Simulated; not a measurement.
# TaMnB4: from a guess to a relaxed structure

The task: take a trial cell of TaMnB4 to zero force and stress.

Method: DFT PBE, scalar-relativistic, plane waves, PAW.

## 1. The starting structure

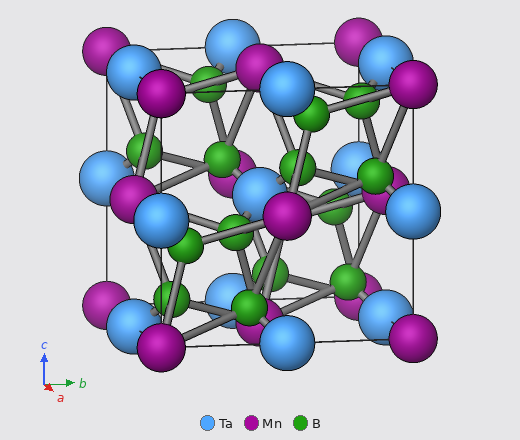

The starting structure, seen slightly off an axis (tantalum blue, manganese purple, boron green). Atoms on the faces are drawn again on the opposite ones. The cell drawn here is the conventional one.

Structure file:

```xyz
6
Lattice="0.0000 3.0440 3.0440 3.0440 0.0000 3.0440 3.0440 3.0440 0.0000" Properties=species:S:1:pos:R:3 pbc="T T T"
Ta    3.0440    3.0440    3.0440
Mn    0.0000    0.0000    0.0000
B     2.2939    3.7941    3.7941
B     2.2939    2.2939    2.2939
B     3.7941    2.2939    3.7941
B     3.7941    3.7941    2.2939
```

Recipe of the guess: species swapped into a database cell of LiBH4 (F-43m, No. 216), with Mn on the Li sites, Ta on the B sites and B on the H sites. Lengths come from tabulated atomic sizes and are only a guess.

## 2. The guess as it stands, on a coarse mesh

Input file input.yaml:

```yaml
crystal:
  lattice:
    - [0.0, 3.04398073, 3.04398073]
    - [3.04398073, 0.0, 3.04398073]
    - [3.04398073, 3.04398073, 0.0]
  atoms:
    - { symbol: Ta, position: [0.5, 0.5, 0.5] }
    - { symbol: Mn, position: [0.0, 0.0, 0.0], spin: 4.0 }
    - { symbol: B, position: [0.86963996, 0.37678668, 0.37678668] }
    - { symbol: B, position: [0.37678668, 0.37678668, 0.37678668] }
    - { symbol: B, position: [0.37678668, 0.86963996, 0.37678668] }
    - { symbol: B, position: [0.37678668, 0.37678668, 0.86963996] }
basis:
  ecutwfc: 420
kpoints:
  mp_grid: { grid: [6, 6, 6] }
hamiltonian:
  xc: pbe
scf:
  occupations: { method: gaussian, width: 0.1 }
  lower_state_search: "off"
output:
  forces: true
  stress: true
  eigenvalues: true
  populations: true
magnetization:
  spin_polarized: true
```

Command:

```sh
$ dft run input.yaml --threads 1 --pin off --max-ram 2560MiB --backend cpu --events-out ev --progress --plain --runs-dir out
```

What it wrote, shortened:

```text
[...]
SCF converged after 16 iterations
an eigenvalue changed by more than its tolerance at an iteration that met the thresholds in force, so the SCF went on 1 time: the last check found none over its tolerance
Magnetization: 3.4620 μB (21.7310 up, 18.2690 down)
Absolute magnetization: 3.7530 μB (∫|ρ↑−ρ↓|, with the PAW one-centre terms)
Spin contamination: 0.2033 ħ² per cell (⟨S²⟩ above its minimum at these occupations)
[...]
  atom   4  B    -30.29084236   -30.29084236   -30.29084236
  atom   5  B     30.29084236   -30.29084236    30.29084236
  atom   6  B     30.29084236    30.29084236   -30.29084236
[...]
--- Stress (GPa, compression-positive) ---
      259.513616      -0.000000       0.000000
       -0.000000     259.513616      -0.000000
        0.000000      -0.000000     259.513616
  P = ⅓ Tr σ = 259.5136 GPa (2595.136 kbar)
--- Band table (eV; the first three rows and the last of 32) ---
[...]
--- Löwdin populations: 6 sites ---
  site symbol       q [e]    m [muB]
     0     Ta     13.5554     0.1176
     1     Mn     14.0880     3.4971
     2      B      3.0100    -0.0420
     3      B      3.0100    -0.0420
     4      B      3.0100    -0.0420
     5      B      3.0100    -0.0420
  spilling = 0.007920 (of n_electrons = 40.000000)
```

It took 6.3 s on 1 thread of Intel Xeon 6975P-C (Granite Rapids), shared host; peak memory 0.43 GiB.

Site by site:

```
atom  moment in the atom's sphere (μB)  Löwdin electrons
 Ta1                              0.01             13.56
 Mn2                              3.27             14.09
  B3                             -0.01              3.01
  B4                             -0.01              3.01
  B5                             -0.01              3.01
  B6                             -0.01              3.01
```

The Löwdin counts miss 0.32 of the 40 electrons, which the atomic orbitals do not span, so they are no charges.

From the probe: pressure 259.5 GPa, largest force 52.47 eV/Å, gap on this mesh none (metal). A guess like this is first relaxed loosely on the coarse mesh.

## 3. Rough relaxation on the coarse mesh

input.yaml: that of step 2 with these lines changed.

```diff
@@ -28 +28,6 @@
   spin_polarized: true
+relax:
+  adjacent_minimum: "off"
+  f_tol: 0.04
+  max_steps: 70
+  cell: { stress_tol: 0.4 }
```

Command:

```sh
$ dft run input.yaml --threads 1 --pin off --max-ram 2560MiB --backend cpu --events-out ev --progress --plain --runs-dir out
```

What it wrote:

```text
Warning: RAYON_NUM_THREADS=1 ignored (pool sized by the plan → 1); use --threads N
Engine: dft, x86_64-unknown-linux-gnu
Pseudopotentials: kind: paw
Pseudopotential: Ta, paw, valence charge 13, recommended cutoff 420 eV (normal), Ta.paw
Pseudopotential: Mn, paw, valence charge 15, recommended cutoff 420 eV (normal), Mn.paw
Pseudopotential: B, paw, valence charge 3, recommended cutoff 420 eV (normal), B.paw
Functional definition: PBE
  parameter kappa = 0.804
  parameter beta = 0.06672455060314922
  exchange = pbe_x(kappa = kappa, mu = beta*pi^2/3)
  correlation = pbe_c(beta = beta)
Crystal: 6 atoms, lattice volume = 56.410 Å³
Basis set: ecut = 420 eV, 1067 PW (Γ), exchange–correlation on 60×60×60 points (8 copies of the dense FFT grid, shifted against one another)
Bands: 28, of which v1, the nominal top of the filled ones, is band 20 counted from 1 (19 counted from 0)
Symmetry: 24 space group operations
Space group: F-43m (ITA 216), of the structure as read, at distance tolerance 3.8e-5 Å
Magnetic group: BNS 216.74 (UNI 1576), of the structure as read, at distance tolerance 3.8e-5 Å
k-points: 16 of 216 (time reversal used)
Non-local potential: Ta, projectors of the file, l = 0: 3, l = 1: 2, l = 2: 2, l = 3: 1
Non-local potential: Mn, projectors of the file, l = 0: 3, l = 1: 2, l = 2: 3, l = 3: 1
Non-local potential: B, projectors of the file, l = 0: 2, l = 1: 2, l = 2: 1
PAW form: soft (Blöchl's): semilocal exchange-correlation on the pseudo side does not see the compensation charge
PAW one-centre angular grid: Ta, 590 points (default); XC on 64 Gauss nodes
PAW one-centre angular grid: Mn, 590 points (default); XC on 64 Gauss nodes
PAW one-centre angular grid: B, 110 points (default); XC on 64 Gauss nodes
Initial density: superposition of atomic densities (chi_scale 0.1, normalization cell)
Starting moments: Σ|m| = 4 μB on 1 of 6 sites
Initial wavefunctions: pseudopotential atomic-orbital guess
Functional: x = pbe(κ = 0.804, μ = 0.2195149727645171), c = pbe(β = 0.06672455060314922)
SCF iter   1: F=—  HF=-14408.729341 eV  |F-HF|=—  |Δ(HF+E_count)|=         —  Δρ=2.46e-1 (↑2.46e-1 ↓1.16e-1)  dr2=1.07e2  dr2_m=4.78e0  M=1.512 μB ∫|m|=2.483 μB  β_m=0.30  ethr=3.10e-3  ⟨swp⟩=6.4  Hψ=4419  notcnv=0
preconditioner: auto → Kerker (q_TF=auto, 2.576 Å⁻¹)  [metal: Δε(μ)=0.049 eV  Ē_g=9.841 eV  σ=0.100 eV  W_gap=0.26  n_scr=14 (ndim 8)  ℏωp=24.2 eV  f_vac=0.000  D(μ)=4.55/eV (n_scr^D=58)]
spin=Collinear: Kerker preconditioning applied to the charge; magnetization (m = ρ↑ − ρ↓) channel mixes plain (no charge-response kernel on spin).
SCF iter   2: F=—  HF=-14400.837787 eV  |F-HF|=—  |Δ(HF+E_count)|=    7.89e0  Δρ=1.25e-1 (↑1.15e-1 ↓1.25e-1)  dr2=2.83e1  dr2_m=9.80e-2  M=3.196 μB ∫|m|=3.427 μB  β_m=0.30  ethr=3.10e-3  ⟨swp⟩=4.0  Hψ=2503  notcnv=0  defer=58
SCF iter   3: F=—  HF=-14396.787933 eV  |F-HF|=—  |Δ(HF+E_count)|=    4.05e0  Δρ=5.16e-2 (↑5.16e-2 ↓5.14e-2)  dr2=1.04e1  dr2_m=6.15e-3  M=3.487 μB ∫|m|=3.991 μB  β_m=0.30  ethr=3.10e-3  ⟨swp⟩=3.2  Hψ=2241  notcnv=0  defer=51
SCF iter   4: F=—  HF=-14393.799151 eV  |F-HF|=—  |Δ(HF+E_count)|=    2.99e0  Δρ=3.67e-2 (↑3.67e-2 ↓1.84e-2)  dr2=1.58e0  dr2_m=8.61e-2  M=3.486 μB ∫|m|=3.868 μB  β_m=0.30  ethr=3.10e-3  ⟨swp⟩=3.2  Hψ=2136  notcnv=0  defer=55
SCF iter   5: F=—  HF=-14393.535081 eV  |F-HF|=—  |Δ(HF+E_count)|=   2.64e-1  Δρ=3.32e-2 (↑1.41e-2 ↓3.32e-2)  dr2=1.32e0  dr2_m=5.73e-2  M=3.462 μB ∫|m|=3.714 μB  β_m=0.30  ethr=3.10e-3  ⟨swp⟩=2.6  Hψ=1993  notcnv=0  defer=55
SCF iter   6: F=—  HF=-14393.437731 eV  |F-HF|=—  |Δ(HF+E_count)|=   9.74e-2  Δρ=2.03e-2 (↑5.40e-3 ↓2.03e-2)  dr2=3.23e-1  dr2_m=4.57e-2  M=3.495 μB ∫|m|=3.767 μB  β_m=0.30  ethr=3.10e-3  ⟨swp⟩=2.0  Hψ=1200  notcnv=0  defer=58
SCF iter   7: F=—  HF=-14393.410482 eV  |F-HF|=—  |Δ(HF+E_count)|=   2.72e-2  Δρ=1.69e-2 (↑1.69e-2 ↓3.31e-3)  dr2=1.67e-1  dr2_m=3.44e-2  M=3.477 μB ∫|m|=3.817 μB  β_m=0.30  ethr=8.07e-4  ⟨swp⟩=3.1  Hψ=1597  notcnv=0  defer=56
Mixer restart at iter 7: flushing history
spin-set hold released at iteration 7 (the charge has settled, or the pull on large starting moments outlasts its swing): the magnetisation degrees of freedom join the quasi-Newton model from the next iteration; the mixer history was flushed
SCF iter   8: F=—  HF=-14393.400010 eV  |F-HF|=—  |Δ(HF+E_count)|=   1.05e-2  Δρ=7.31e-3 (↑4.97e-3 ↓7.31e-3)  dr2=2.24e-2  dr2_m=1.72e-2  M=3.475 μB ∫|m|=3.783 μB  β_m=0.34  ethr=4.17e-4  ⟨swp⟩=2.0  Hψ=1368  notcnv=0  defer=54
SCF iter   9: F=—  HF=-14393.402791 eV  |F-HF|=—  |Δ(HF+E_count)|=   2.78e-3  Δρ=5.74e-3 (↑5.74e-3 ↓4.16e-3)  dr2=1.24e-2  dr2_m=1.10e-2  M=3.469 μB ∫|m|=3.781 μB  β_m=0.23  ethr=5.60e-5  ⟨swp⟩=2.0  Hψ=1038  notcnv=0  defer=54
SCF iter  10: F=—  HF=-14393.406146 eV  |F-HF|=—  |Δ(HF+E_count)|=   3.36e-3  Δρ=3.34e-3 (↑3.28e-3 ↓3.34e-3)  dr2=7.32e-3  dr2_m=4.78e-3  M=3.466 μB ∫|m|=3.769 μB  β_m=0.66  ethr=3.11e-5  ⟨swp⟩=1.5  Hψ=914  notcnv=0  defer=54
SCF iter  11: F=—  HF=-14393.410736 eV  |F-HF|=—  |Δ(HF+E_count)|=   4.59e-3  Δρ=4.57e-4 (↑2.97e-4 ↓4.57e-4)  dr2=2.11e-4  dr2_m=5.32e-5  M=3.462 μB ∫|m|=3.749 μB  β_m=0.83  ethr=1.83e-5  ⟨swp⟩=2.0  Hψ=1303  notcnv=0  defer=54
SCF iter  12: F=—  HF=-14393.410897 eV  |F-HF|=—  |Δ(HF+E_count)|=   1.61e-4  Δρ=3.37e-4 (↑2.62e-4 ↓3.37e-4)  dr2=2.25e-4  dr2_m=2.15e-6  M=3.462 μB ∫|m|=3.751 μB  β_m=0.92  ethr=5.27e-7  ⟨swp⟩=2.0  Hψ=1193  notcnv=0  defer=54
SCF iter  13: F=—  HF=-14393.410902 eV  |F-HF|=—  |Δ(HF+E_count)|=   5.73e-6  Δρ=3.10e-5 (↑3.10e-5 ↓2.14e-5)  dr2=1.97e-6  dr2_m=6.50e-8  M=3.462 μB ∫|m|=3.751 μB  β_m=0.87  ethr=5.27e-7  ⟨swp⟩=2.0  Hψ=1080  notcnv=0  defer=54
SCF iter  14: F=—  HF=-14393.410771 eV  |F-HF|=—  |Δ(HF+E_count)|=   1.31e-4  Δρ=2.58e-5 (↑2.44e-5 ↓2.58e-5)  dr2=1.21e-6  dr2_m=5.21e-9  M=3.462 μB ∫|m|=3.751 μB  β_m=0.93  ethr=4.92e-9  ⟨swp⟩=2.2  Hψ=1510  notcnv=0  defer=54
iter 15 did not close the SCF: its close was put off until two iterations running show no level that it waits for move by more than its bar (scf_convergence_deferred on its scf_iter line)
SCF iter  15: F=-14393.410771 eV  HF=-14393.410771 eV  |F-HF|=1.55e-8  |Δ(HF+E_count)|=   2.52e-8  Δρ=5.79e-6 (↑5.79e-6 ↓3.98e-6)  dr2=3.12e-8  dr2_m=1.40e-9  M=3.462 μB ∫|m|=3.751 μB  β_m=0.82  ethr=2.50e-10  ⟨swp⟩=11.1  Hψ=4512  notcnv=0
iter 16 did not close the SCF: its close was put off until two iterations running show no level that it waits for move by more than its bar (scf_convergence_deferred on its scf_iter line)
SCF iter  16: F=-14393.410771 eV  HF=-14393.410771 eV  |F-HF|=2.96e-10  |Δ(HF+E_count)|=   5.48e-9  Δρ=1.24e-6 (↑1.05e-6 ↓1.24e-6)  dr2=3.50e-9  dr2_m=2.09e-10  M=3.462 μB ∫|m|=3.751 μB  β_m=0.89  ethr=7.81e-11  ⟨swp⟩=2.5  Hψ=3043  notcnv=0
SCF iter  17: F=-14393.410771 eV  HF=-14393.410771 eV  |F-HF|=1.20e-10  |Δ(HF+E_count)|=   2.27e-9  Δρ=3.05e-7 (↑3.05e-7 ↓3.03e-7)  dr2=2.31e-10  dr2_m=7.04e-12  M=3.462 μB ∫|m|=3.751 μB  ethr=8.76e-12  ⟨swp⟩=1.4  Hψ=2290  notcnv=0
SCF 1 converged in 17 iterations: F = -14393.410771 eV  dr2 = 2.31e-10
relax step   1: F+E_penalty+E_count = -14393.41077095 eV  Δ(F+E_penalty+E_count) = +0.000e0 eV  max|allowed force component| = 3.029e1 eV/Å  Δτ_max = 0.0000 Å  P = +259.514 GPa  Ω = 56.410 Å³  (17 SCF iters, dr2 threshold 1.00e-7 eV, accepted)
[... from here on, the SCF cycles and remarks between the steps are left out ...]
relax step   2: F+E_penalty+E_count = -14425.82186411 eV  Δ(F+E_penalty+E_count) = -3.241e1 eV  max|allowed force component| = 1.446e1 eV/Å  Δτ_max = 0.1585 Å  P = +106.326 GPa  Ω = 65.129 Å³  energy of the carried Pulay correction = -1.537e-2 eV  (10 SCF iters, dr2 threshold 6.00e-7 eV, accepted)
relax step   3: F+E_penalty+E_count = -14441.62057269 eV  Δ(F+E_penalty+E_count) = -1.580e1 eV  max|allowed force component| = 5.990e0 eV/Å  Δτ_max = 0.1961 Å  P = +66.047 GPa  Ω = 66.693 Å³  energy of the carried Pulay correction = -1.790e-2 eV  (12 SCF iters, dr2 threshold 6.00e-7 eV, accepted)
relax step   4: F+E_penalty+E_count = -14446.58243193 eV  Δ(F+E_penalty+E_count) = -4.962e0 eV  max|allowed force component| = 2.072e-1 eV/Å  Δτ_max = 0.1007 Å  P = +31.633 GPa  Ω = 76.454 Å³  energy of the carried Pulay correction = -3.235e-2 eV  (11 SCF iters, dr2 threshold 6.00e-7 eV, accepted)
relax step   5: F+E_penalty+E_count = -14447.78139855 eV  Δ(F+E_penalty+E_count) = -1.199e0 eV  max|allowed force component| = 9.552e-1 eV/Å  Δτ_max = 0.0184 Å  P = +9.035 GPa  Ω = 86.963 Å³  energy of the carried Pulay correction = -4.577e-2 eV  (11 SCF iters, dr2 threshold 6.00e-7 eV, accepted)
relax step   6: F+E_penalty+E_count = -14448.01857083 eV  Δ(F+E_penalty+E_count) = -2.372e-1 eV  max|allowed force component| = 1.902e-1 eV/Å  Δτ_max = 0.0178 Å  P = +1.193 GPa  Ω = 92.207 Å³  energy of the carried Pulay correction = -5.177e-2 eV  (11 SCF iters, dr2 threshold 6.00e-7 eV, accepted)
relax step   7: F+E_penalty+E_count = -14448.02459769 eV  Δ(F+E_penalty+E_count) = -6.027e-3 eV  max|allowed force component| = 1.644e-2 eV/Å  Δτ_max = 0.0042 Å  P = +0.053 GPa  Ω = 93.099 Å³  energy of the carried Pulay correction = -5.275e-2 eV  (8 SCF iters, dr2 threshold 6.00e-7 eV, accepted)
relax step   8: F+E_penalty+E_count = -14448.33947769 eV  Δ(F+E_penalty+E_count) = -3.149e-1 eV  max|allowed force component| = 8.847e-3 eV/Å  Δτ_max = 0.0000 Å  P = +3.612 GPa  Ω = 93.099 Å³  stress off target by 3.61e0 GPa  SCF on the basis re-selected at this cell (its energy is not comparable with the rows above)  (9 SCF iters)
relax step   9: F+E_penalty+E_count = -14448.37182853 eV  Δ(F+E_penalty+E_count) = -3.235e-2 eV  max|allowed force component| = 3.537e-2 eV/Å  Δτ_max = 0.0017 Å  P = +0.927 GPa  Ω = 95.596 Å³  energy of the carried Pulay correction = -2.337e-3 eV  (10 SCF iters, dr2 threshold 6.00e-7 eV, accepted)
relax step  10: F+E_penalty+E_count = -14448.37346508 eV  Δ(F+E_penalty+E_count) = -1.637e-3 eV  max|allowed force component| = 1.320e-2 eV/Å  Δτ_max = 0.0008 Å  P = -0.063 GPa  Ω = 96.556 Å³  energy of the carried Pulay correction = -3.339e-3 eV  (7 SCF iters, dr2 threshold 6.00e-7 eV, accepted)
relax step  11: F+E_penalty+E_count = -14448.37688949 eV  Δ(F+E_penalty+E_count) = -3.424e-3 eV  max|allowed force component| = 1.385e-2 eV/Å  Δτ_max = 0.0000 Å  P = -0.066 GPa  Ω = 96.556 Å³  stress off target by 6.60e-2 GPa  SCF on the basis re-selected at this cell (its energy is not comparable with the rows above)  (6 SCF iters)
basis re-selected at this cell: Δ(F+E_penalty+E_count) = -3.424e-3 eV, ΔP = -0.003 GPa vs the last step (what re-selecting the basis moved, of the pressure what is left beyond the Pulay correction that the steps carried, after the strain that the cell walked since its last selection, with what the two solves' SCF thresholds leave and, on support functions, any second-order correction that the steps lacked; it is no measure of the basis error at this ecutwfc). This SCF's stress stands 6.60e-2 GPa from its target on what of the cell is left free (relax.cell.stress_tol is 4.00e-1 GPa) and its largest allowed force component is 1.38e-2 eV/Å (relax.f_tol is 4.00e-2 eV/Å): within both
SCF converged after 6 iterations
Magnetization: 4.0840 μB (22.0420 up, 17.9580 down)
Absolute magnetization: 4.8433 μB (∫|ρ↑−ρ↓|, with the PAW one-centre terms)
Spin contamination: 0.4796 ħ² per cell (⟨S²⟩ above its minimum at these occupations)
Per-site moments (μB) at R_I (Å): [(-0.0011386148563465952, 0.867977374162564), (4.307980183642959, 1.2263870324559374), (-0.028969692996473395, 0.7067630915099671), (-0.02896969299647312, 0.7067630915099671), (-0.028969692996473364, 0.7067630915099671), (-0.02896969299647346, 0.7067630915099671)]
Free energy (F): -14448.376889 eV
Harris-Foulkes:  -14448.376889 eV  (|F-HF|=7.04e-10)
Internal energy: -14448.361139 eV  (E = F + TS)
E sigma→0 (E₀):  -14448.369014 eV
Entropy (-TS):   -0.015750 eV (-2.625 meV/atom)
Fermi energy:    6.994699 eV
--- Per-component energies (eV) ---
  E_band       = -595.391162
  E_kinetic    = 849.996651
  E_local      = -3939.817111  (includes V_loc(G=0)·N_el)
  E_nonlocal   = 320.670932
  E_hartree    = 1549.731809
  E_xc         = -451.130220
  E_vxc        = -488.980750  (∫ρ·V_xc dr)
  E_paw        = -10020.405800  (= ΣΔE_a)
  E_vpaw       = -436.724275  (= ΣTr[D̂ρ^β])
  E_aug_tail   = 0.000145  (compensation charges beyond the density's cutoff)
  E_ewald      = -2757.407546
  E_smearing   = -0.015750  (= −TS)
  E_closure    = 0.000000  (closes the sum)
  Σ components = -14448.376889   (vs F -14448.376889, Δ=0.00e0)
--- Forces (eV/Å), atoms counted from 1 ---
  atom   1  Ta    -0.00000000    -0.00000000    -0.00000000
  atom   2  Mn     0.00000000     0.00000000     0.00000000
  atom   3  B     -0.01384521     0.01384521     0.01384521
  atom   4  B     -0.01384521    -0.01384521    -0.01384521
  atom   5  B      0.01384521    -0.01384521     0.01384521
  atom   6  B      0.01384521     0.01384521    -0.01384521
  max |Σ_I F_I| component: 7.03e-16 eV/Å
--- Stress (GPa, compression-positive) ---
       -0.066028      -0.000000       0.000000
       -0.000000      -0.066028      -0.000000
       -0.000000      -0.000000      -0.066028
  P = ⅓ Tr σ = -0.0660 GPa (-0.660 kbar)
--- Band table (eV; the first three rows and the last of 32) ---
  k-point 0 ↑: bands = ["-74.7981", "-59.8631", "-43.5428", "-43.5428", "-43.5428", "-26.4953", "-26.4953", "-26.4953", "-5.7752", "1.6232", "1.7239", "1.7239", "1.7239", "3.7774", "3.7774", "4.5810", "4.5810", "4.5810", "6.0813", "6.0813", "6.0813", "6.4365", "6.4365", "9.2932", "10.3137", "10.3137", "10.3137", "12.1102"]
[... 3 lines left out ...]
--- Relaxed structure (9 steps of the walk, 9 accepted, 2 SCFs on fresh bases) ---
  F+E_penalty+E_count = -14448.37688949 eV   max|allowed force component| = 1.385e-2 eV/Å   (the final SCF, on the basis selected at the relaxed cell)
  cell:  # Å, volume = 96.5556 Å³
    - [2.6677979371375688e-33, 3.6412385841105164, 3.6412385841105164]
    - [3.6412385841105164, 8.473789840340082e-33, 3.6412385841105164]
    - [3.6412385841105164, 3.6412385841105164, 2.6491423366402597e-33]
  atoms:
    - { symbol: Ta, position: [0.49999999999999994, 0.49999999999999994, 0.49999999999999994] }
    - { symbol: Mn, position: [-4.188072026595499e-18, 2.6030752426110925e-18, 4.1287088511653654e-18] }
    - { symbol: B, position: [1.0004560539173353, 0.3331813153608882, 0.33318131536088824] }
    - { symbol: B, position: [0.3331813153608882, 0.3331813153608882, 0.3331813153608882] }
    - { symbol: B, position: [0.3331813153608882, 1.0004560539173353, 0.33318131536088824] }
    - { symbol: B, position: [0.3331813153608882, 0.3331813153608882, 1.0004560539173353] }
--- Löwdin populations: 6 sites ---
  site symbol       q [e]    m [muB]
     0     Ta     12.1402    -0.0063
     1     Mn     13.7452     4.4488
     2      B      3.4856    -0.0919
     3      B      3.4856    -0.0919
     4      B      3.4856    -0.0919
     5      B      3.4856    -0.0919
  spilling = 0.004310 (of n_electrons = 40.000000)
```

It took 52 s on 1 thread of Intel Xeon 6975P-C (Granite Rapids), shared host; peak memory 0.46 GiB.

Relaxation path:

```csv
step,energy from step 1 (eV/cell),largest force component (eV/Å),pressure (GPa),volume (Å³)
1,0.0000,30.2909,259.51,56.41
2,-32.4111,14.4624,106.33,65.13
3,-48.2098,5.9903,66.05,66.69
4,-53.1717,0.2072,31.63,76.45
5,-54.3706,0.9552,9.04,86.96
6,-54.6078,0.1902,1.19,92.21
7,-54.6138,0.0164,0.05,93.10
8,-54.9287,0.0088,3.61,93.10
9,-54.9611,0.0354,0.93,95.60
10,-54.9627,0.0132,-0.06,96.56
11,-54.9661,0.0138,-0.07,96.56
```

Step 1 is the start. Steps 8, 11 each repeat the geometry before them on a plane-wave basis chosen anew, so the energy can jump there without any move.

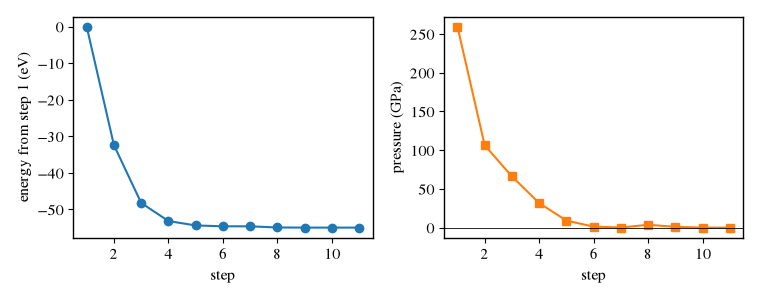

Energy and pressure along the relaxation.

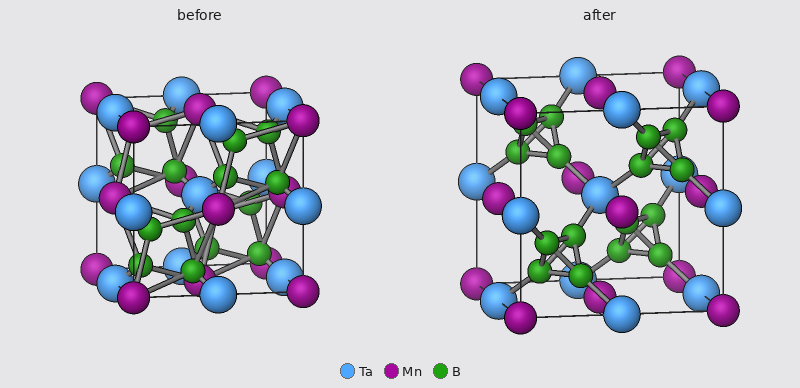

The structure before (left) and after (right) the relaxation, drawn at the same scale.

Lengths and angles in the start's conventional setting:

|  | before | after | change |
| --- | --- | --- | --- |
| a (Å) | 6.088 | 7.282 | +19.6 % |
| b (Å) | 6.088 | 7.282 | +19.6 % |
| c (Å) | 6.088 | 7.282 | +19.6 % |
| volume (Å³/atom) | 9.40 | 16.09 | +71.2 % |
| shortest distance (Å) | 1.299 | 1.713 | +31.9 % |
| space group (0.01 Å) | F-43m | F-43m | same |

The run keeps the 24 symmetry operations of the start, so it could not have lowered the symmetry.

By site:

```
atom  moment in the atom's sphere (μB)  Löwdin electrons
 Ta1                              0.00             12.14
 Mn2                              4.31             13.75
  B3                             -0.03              3.49
  B4                             -0.03              3.49
  B5                             -0.03              3.49
  B6                             -0.03              3.49
```

The Löwdin counts miss 0.17 of the 40 electrons, which the atomic orbitals do not span, so they are no charges.

(Continued in part 2 of 3.)
